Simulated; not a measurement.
**GeH2 (triplet): one geometry, many settings at scale of all distances = 1.119**

What do other methods and options give for GeH2 (triplet) at this geometry, and how long do they take?

Program: an electronic-structure code, Gaussian basis. Level of theory: the settings change from run to run. These are calculated values, not measurements.

10 further runs of the same task are left out: 8 that didn't finish, 2 set aside as unsound or not needed.

## Step 1: What is computed

The geometry derives from a PBE0/def2-TZVP stationary point (not a proven minimum). All distances are scaled together. No spin-orbit coupling is included. The filled d shell of Ge may be among the frozen orbitals whatever the setting's name suggests; the logs give the count.

3 atoms, charge 0, spin multiplicity 3.

Atoms are counted from 1 here; the program's logs count them from 0.

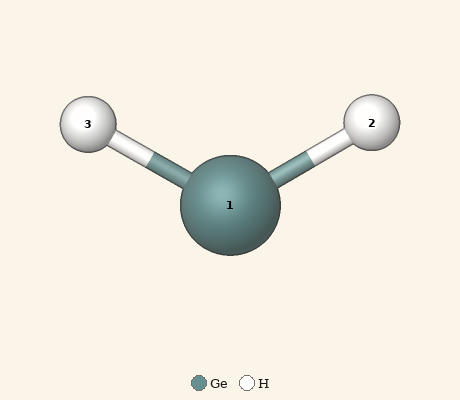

The structure; germanium teal, hydrogen white; atoms are numbered from 1 in the order of the file.

## Step 2: BCCD(T) on ROHF/6-31G*

Contents of in.yaml:

```yaml
crystal:
  periodic: [false, false, false]
  atoms:
    - {symbol: Ge, position_ang: [0.000000, -0.023261, 0.000000]}
    - {symbol: H, position_ang: [0.000000, 0.838167, -1.493195]}
    - {symbol: H, position_ang: [0.000000, 0.838167, 1.493195]}
basis:
  gaussian: {orbitals: "6-31G*"}
magnetization: {spin_polarized: false, initial_magnetization: 2}
correlation: {method: bccd_t, electrons: valence, diis_vectors: 4}
```

Command:

```bash
$ dft run in.yaml --threads 1 --pin off --events-out ev --progress --plain --max-ram 2393MiB
```

What it wrote:

```text
Functional definition: HF
  name "HF"
  cite "Fock, Z. Phys. 61, 126 (1930) doi:10.1007/BF01340294"
  parent pbe
  exchange = exact_x
  correlation = 0
374 factors; integrals over basis functions are off by at most 5.4e-4 eV
mean field evaluation 1: about -56494.3373 eV, gradient 6.3e0 eV
mean field evaluation 2: about -56494.3425 eV, gradient 6.3e0 eV
mean field evaluation 4: about -56494.8965 eV, gradient 1.6e0 eV
mean field evaluation 8: about -56494.9152 eV, gradient 1.0e-1 eV
mean field evaluation 16: about -56494.9032 eV, gradient 3.5e-1 eV
mean field -56494.91538082 eV, -2076.1498466163 hartree, gradient 1.6e-6 eV, S^2 2.000000; 0 other end points of the search recorded, 0 dependent functions left out
9 core orbitals not correlated: weight in the atoms' cores, before any rotation towards them, 1.000 or more for the frozen orbitals, at most 0.000 for the correlated occupied ones
reference -56494.91538082 eV, -2076.1498466163 hartree; 9, 7 occupied and 21, 23 virtual orbitals, 374 factors
second order -6.29101307 eV of doubles, -0.04304237 eV of singles
cycle   1  -6.16527259 eV  change    1.7e-1 eV  update   7.3e-2
cycle   2  -6.47690252 eV  change   -3.1e-1 eV  update   3.1e-2
cycle   3  -6.51075303 eV  change   -3.4e-2 eV  update   1.6e-2
cycle   4  -6.50608314 eV  change    4.7e-3 eV  update   5.4e-3
cycle   5  -6.50937166 eV  change   -3.3e-3 eV  update   2.2e-3
cycle   6  -6.50799442 eV  change    1.4e-3 eV  update   8.4e-4
cycle   7  -6.50872025 eV  change   -7.3e-4 eV  update   3.2e-4
cycle   8  -6.50861971 eV  change    1.0e-4 eV  update   1.4e-4
cycle   9  -6.50868821 eV  change   -6.9e-5 eV  update   6.0e-5
cycle  10  -6.50867828 eV  change    9.9e-6 eV  update   2.7e-5
cycle  11  -6.50866357 eV  change    1.5e-5 eV  update   1.2e-5
perturbative correction -0.14649379 eV, -0.0053835475 hartree
Total energy: -56501.57053819 eV, -2076.3944191383 hartree
```

Run time: 1.3 s. Hardware: 1 thread of Arm Neoverse V1, shared host.

From the report: correlation -6.6552 eV; largest double amplitude 0.07.

## Step 3: CCSD(T) on ROHF/STO-3G

Changes to in.yaml since step 2:

```diff
@@ -7,4 +7,6 @@
 basis:
-  gaussian: {orbitals: "6-31G*"}
+  gaussian: {orbitals: STO-3G}
 magnetization: {spin_polarized: false, initial_magnetization: 2}
-correlation: {method: bccd_t, electrons: valence, diis_vectors: 4}
+correlation: {method: ccsd_t, electrons: valence}
+accuracy: high
+scf: {lower_state_search: light}
```

Same command.

What it wrote, cut to the lines that bear on the results:

```text
Functional definition: HF
  name "HF"
  cite "Fock, Z. Phys. 61, 126 (1930) doi:10.1007/BF01340294"
  parent pbe
[...]
235 factors; integrals over basis functions are off by at most 1.3e-8 eV
[...]
mean field -55858.58769442 eV, -2052.7652354592 hartree, gradient 5.5e-9 eV, S^2 2.000000; 0 other end points of the search recorded, 0 dependent functions left out
9 core orbitals not correlated: weight in the atoms' cores, before any rotation towards them, 1.000 or more for the frozen orbitals, at most 0.000 for the correlated occupied ones
reference -55858.58769442 eV, -2052.7652354592 hartree; 9, 7 occupied and 2, 4 virtual orbitals, 235 factors
second order -0.78283455 eV of doubles, -0.00202328 eV of singles
cycle   1  -1.09733942 eV  change   -3.1e-1 eV  update   5.8e-2
[...]
cycle  22  -1.33121856 eV  change    1.2e-9 eV  update  5.0e-10
perturbative correction -0.01186829 eV, -0.0004361517 hartree
Total energy: -55859.93078126 eV, -2052.8145929905 hartree
```

Wall time 0.36 s (1 thread of Arm Neoverse V1, shared host).

From the report: correlation -1.3431 eV; T1 0.006; largest double amplitude 0.08.

## Step 4: CASSCF(6,5)/def2-SVP

Changes to in.yaml since step 3:

```diff
@@ -7,6 +7,6 @@
 basis:
-  gaussian: {orbitals: STO-3G}
+  gaussian: {orbitals: def2-SVP}
 magnetization: {spin_polarized: false, initial_magnetization: 2}
-correlation: {method: ccsd_t, electrons: valence}
+correlation: {active_space: {window: {electrons: 6, orbitals: 5}}}
 accuracy: high
-scf: {lower_state_search: light}
+output: {forces: true}
```

Same command.

What it wrote, cut to the lines that bear on the results:

```text
Functional definition: HF
  name "HF"
  cite "Fock, Z. Phys. 61, 126 (1930) doi:10.1007/BF01340294"
  parent pbe
[...]
734 factors; integrals over basis functions are off by at most 3.9e-9 eV
[...]
mean field -56495.62977746 eV, -2076.1761002086 hartree, gradient 3.8e-8 eV, S^2 2.000000; 0 other end points of the search recorded, 0 dependent functions left out
reference -56495.62977746 eV, -2076.1761002086 hartree; 18, 16 occupied and 24, 26 virtual orbitals, 734 factors
state -56496.17156806 eV, -2076.1960106458 hartree
[...]
WARN: the results are in doubt because the forces break the atoms' symmetry
Total energy: -56496.17156806 eV, -2076.1960106458 hartree
Atom 0 at     0.000000    -0.023261     0.000000 Å, force     0.000000     1.875192    -0.514414 eV/Å
Atom 1 at     0.000000     0.838167    -1.493195 Å, force    -0.000000    -1.085979     2.026941 eV/Å
Atom 2 at     0.000000     0.838167     1.493195 Å, force    -0.000000    -0.789213    -1.512527 eV/Å
Dipole moment:    -0.000000    -0.066415     0.033348 e Å
In doubt: the forces break the atoms' symmetry
```

Run time: 2.7 s. Hardware: 1 thread of Arm Neoverse V1, shared host.

From the report: 100 determinants; active occupations 2.00, 1.96, 1.00, 1.00, 0.04. The program marks this result as in doubt; its last lines say why.

## Step 5: MRCISD+Q(relaxed)(4,7)/6-31G

Contents of in.yaml:

```yaml
crystal:
  periodic: [false, false, false]
  atoms:
    - {symbol: Ge, position_ang: [0.000000, -0.023261, 0.000000]}
    - {symbol: H, position_ang: [0.000000, 0.838167, -1.493195]}
    - {symbol: H, position_ang: [0.000000, 0.838167, 1.493195]}
basis:
  gaussian: {orbitals: 6-31G}
magnetization: {spin_polarized: false, initial_magnetization: 2}
correlation: {method: fic_mrcisd_q_relaxed, electrons: outside_noble_gas, active_space: {window: {electrons: 4, orbitals: 7}, states: [{multiplicity: 3, weights: [0.5, 0.5]}]}}
```

The command is unchanged.

What it wrote, cut to the lines that bear on the results:

```text
Functional definition: HF
  name "HF"
  cite "Fock, Z. Phys. 61, 126 (1930) doi:10.1007/BF01340294"
  parent pbe
[...]
519 factors; integrals over basis functions are off by at most 4.3e-8 eV
[...]
mean field -56493.41903783 eV, -2076.0948570255 hartree, gradient 6.5e-6 eV, S^2 2.000000; 0 other end points of the search recorded, 0 dependent functions left out
reference -56493.41903783 eV, -2076.0948570255 hartree; 18, 16 occupied and 15, 17 virtual orbitals, 519 factors
state -56493.91623884 eV, -2076.1131288255 hartree
state -56490.27284366 eV, -2075.9792365224 hartree
contracted CI cycle   1: correlation 0.00000000 eV, 0.0000000000 hartree, residual 6.70e0 eV
contracted CI cycle   2: correlation -0.99877839 eV, -0.0367044289 hartree, residual 2.17e0 eV
contracted CI cycle   3: correlation -1.10826066 eV, -0.0407278281 hartree, residual 1.04e0 eV
[...]
contracted CI cycle   5: correlation -1.05720340 eV, -0.0388515083 hartree, residual 1.74e-1 eV
contracted CI cycle   6: correlation -1.05785911 eV, -0.0388756051 hartree, residual 7.34e-2 eV
contracted CI cycle   7: correlation -1.05798282 eV, -0.0388801515 hartree, residual 3.72e-2 eV
contracted CI cycle   8: correlation -1.05801620 eV, -0.0388813781 hartree, residual 2.09e-2 eV
contracted CI cycle   9: correlation -1.05802925 eV, -0.0388818577 hartree, residual 1.28e-2 eV
contracted CI cycle  10: correlation -1.05803412 eV, -0.0388820369 hartree, residual 7.26e-3 eV
contracted CI cycle  11: correlation -1.05803539 eV, -0.0388820835 hartree, residual 3.23e-3 eV
contracted CI cycle  12: correlation -1.05803565 eV, -0.0388820931 hartree, residual 1.58e-3 eV
contracted CI cycle  13: correlation -1.05803571 eV, -0.0388820953 hartree, residual 7.39e-4 eV
state -56490.27284366 eV, -2075.9792365224 hartree; corrected -56491.38080621 eV, -2076.0199533950 hartree
Total energy: -56493.24674446 eV, -2076.0885253608 hartree
```

It took 2.5 s on 1 thread of Arm Neoverse V1, shared host.

From the report: 90 determinants; active occupations (of the averaged states) 1.94, 1.01, 0.51, 0.50, 0.04, 0.00, 0.00.

## Step 6: CCSD(T) on UHF/cc-pVDZ

Contents of in.yaml:

```yaml
crystal:
  periodic: [false, false, false]
  atoms:
    - {symbol: Ge, position_ang: [0.000000, -0.023261, 0.000000]}
    - {symbol: H, position_ang: [0.000000, 0.838167, -1.493195]}
    - {symbol: H, position_ang: [0.000000, 0.838167, 1.493195]}
basis:
  gaussian: {orbitals: cc-pVDZ}
magnetization: {spin_polarized: true, initial_magnetization: 2}
hamiltonian: {pseudopotentials: {relativity: scalar}}
correlation: {method: ccsd_t, electrons: outside_noble_gas, diis_vectors: 1}
output: {forces: true}
```

Launched as before.

What it wrote, cut to the lines that bear on the results:

```text
Functional definition: HF
  name "HF"
  cite "Fock, Z. Phys. 61, 126 (1930) doi:10.1007/BF01340294"
  parent pbe
[...]
417 factors; integrals over basis functions are off by at most 7.3e-4 eV
[...]
mean field -56967.70150553 eV, -2093.5244162333 hartree, gradient 3.5e-6 eV, S^2 2.007981; 1 other end points of the search recorded, 0 dependent functions left out
determinant -56967.70150553 eV, -2093.5244162333 hartree, with singles and doubles -56970.28425269 eV, -2093.6193304406 hartree
determinant -56964.26891897 eV, -2093.3982710039 hartree, with singles and doubles -56966.92536549 eV, -2093.4958936127 hartree
14 core orbitals not correlated: weight in the atoms' cores, before any rotation towards them, 1.000 or more for the frozen orbitals, at most 0.000 for the correlated occupied ones
reference -56967.70150553 eV, -2093.5244162333 hartree; 4, 2 occupied and 19, 21 virtual orbitals, 417 factors
second order -1.94260366 eV of doubles, -0.00000000 eV of singles
cycle   1  -2.58274841 eV  change   -1.3e-6 eV  update   2.6e-4
[...]
cycle   8  -2.58277884 eV  change   -7.0e-7 eV  update   6.5e-7
perturbative correction -0.06166437 eV, -0.0022661238 hartree
[...]
Total energy: -56970.34594874 eV, -2093.6215977289 hartree
Relativity: scalar
Atom 0 at     0.000000    -0.023261     0.000000 Å, force     0.000000     1.738646     0.000000 eV/Å
Atom 1 at     0.000000     0.838167    -1.493195 Å, force    -0.000000    -0.869323     1.635042 eV/Å
Atom 2 at     0.000000     0.838167     1.493195 Å, force    -0.000000    -0.869323    -1.635042 eV/Å
Dipole moment:    -0.000000    -0.045644     0.000000 e Å
```

Wall time 1.4 s (1 thread of Arm Neoverse V1, shared host).

From the report: ⟨S²⟩ of the determinant 2.008 (pure triplet: 2.00); correlation -2.6444 eV; T1 0.018; largest double amplitude 0.06.

## Step 7: BCCD on ROHF/def2-mTZVP

Contents of in.yaml:

```yaml
crystal:
  periodic: [false, false, false]
  atoms:
    - {symbol: Ge, position_ang: [0.000000, -0.023261, 0.000000]}
    - {symbol: H, position_ang: [0.000000, 0.838167, -1.493195]}
    - {symbol: H, position_ang: [0.000000, 0.838167, 1.493195]}
basis:
  gaussian: {orbitals: def2-mTZVP, fitting: {mean_field: def2-universal-jkfit}}
magnetization: {spin_polarized: false, initial_magnetization: 2}
correlation: {method: bccd, electrons: valence}
accuracy: high
scf: {omitted_lower_state_checks: [cluster_reference]}
output: {forces: true}
```

Launched as before.

What it wrote, cut to the lines that bear on the results:

```text
Functional definition: HF
  name "HF"
  cite "Fock, Z. Phys. 61, 126 (1930) doi:10.1007/BF01340294"
  parent pbe
[...]
302 factors; integrals over basis functions are off by at most 9.5e-1 eV
[...]
mean field -56502.63531911 eV, -2076.4335491154 hartree, gradient 6.2e-9 eV, S^2 2.000000; 0 other end points of the search recorded, 0 dependent functions left out
9 core orbitals not correlated: weight in the atoms' cores, before any rotation towards them, 1.000 or more for the frozen orbitals, at most 0.000 for the correlated occupied ones
reference -56502.63531911 eV, -2076.4335491154 hartree; 9, 7 occupied and 24, 26 virtual orbitals, 302 factors
second order -4.89205069 eV of doubles, -0.04367875 eV of singles
cycle   1  -5.02364931 eV  change   -8.7e-2 eV  update   7.4e-2
[...]
cycle  20  -5.35111032 eV  change   4.6e-10 eV  update   1.1e-9
[...]
Total energy: -56507.98642942 eV, -2076.6301987924 hartree
Atom 0 at     0.000000    -0.023261     0.000000 Å, force    -0.000000     1.686024    -0.000000 eV/Å
Atom 1 at     0.000000     0.838167    -1.493195 Å, force     0.000000    -0.843012     1.580875 eV/Å
Atom 2 at     0.000000     0.838167     1.493195 Å, force    -0.000000    -0.843012    -1.580875 eV/Å
Dipole moment:     0.000000    -0.038498     0.000000 e Å
Checks for a lower state left out: cluster_reference
```

Run time: 3.8 s. Hardware: 1 thread of Arm Neoverse V1, shared host.

From the report: correlation -5.3511 eV; largest double amplitude 0.07.

## Step 8: The runs in one table

 † marks a result that the program doubts.

| level | correlated | functions | energy (eV) | time |
| --- | --- | --- | --- | --- |
| BCCD(T) on ROHF/6-31G* | valence | 39 | -56501.5705 | 1.3 s |
| CCSD(T) on ROHF/STO-3G | valence | 20 | -55859.9308 | 0.36 s |
| CASSCF(6,5)/def2-SVP † |  | 42 | -56496.1716 | 2.7 s |
| MRCISD+Q(relaxed)(4,7)/6-31G (mean of several states) | outside noble gas | 33 | -56493.2467 | 2.5 s |
| CCSD(T) on UHF/cc-pVDZ (relativity set) | outside noble gas | 37 | -56970.3459 | 1.4 s |
| BCCD on ROHF/def2-mTZVP | valence | 42 | -56507.9864 | 3.8 s |

## Step 9: Results

```
quantity                           value
    runs                               6
quickest  CCSD(T) on ROHF/STO-3G, 0.36 s
 slowest  BCCD on ROHF/def2-mTZVP, 3.8 s
```

What this shows: Total energies in different bases, with other cores or another treatment of relativity can't be set against each other. BCCD on ROHF/def2-mTZVP took 11 times as long as CCSD(T) on ROHF/STO-3G; the jobs differ in more than the method.
